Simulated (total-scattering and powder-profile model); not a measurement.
# Ti₃O: G(r) from the crystal structure

Ti₃O in the trigonal space group P3̄1c, a = 5.150 Å and c = 9.560 Å. G(r) = 4πr(ρ(r) − ρ₀) was simulated for X-rays from the atoms' positions and thermal motion, cut at Q = 22 Å⁻¹ as a measurement would be.

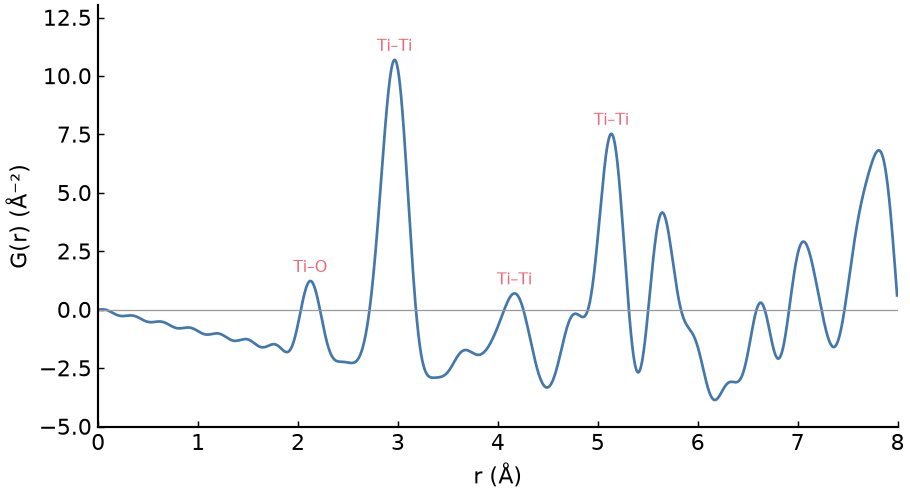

The first peak, at 2.12 Å, comes from Ti–O pairs: in the structure Ti has two O neighbours at 2.13 Å. Next come Ti–Ti pairs at 2.83 Å. With X-rays a pair counts by the product of its electrons: Ti–Ti weighs 7.6 times as much as O–O. Below the first distance there are no pairs, so G(r) falls along −4πρ₀r, here with ρ₀ = 0.073 atoms/Å³; the ripples on that line and between the peaks come from the cut at Q = 22 Å⁻¹.

| pair | distance (Å) | neighbours per first atom |
| --- | --- | --- |
| Ti–O | 2.13 | 2 |
| Ti–Ti | 2.83 | 3 |
| Ti–Ti | 2.97 to 3.05 | 9 |
| O–O | 2.97 | 3 |
| Ti–O | 3.66 | 2 |
| Ti–O | 3.91 | 2 |
| Ti–Ti | 4.11 | 3 |
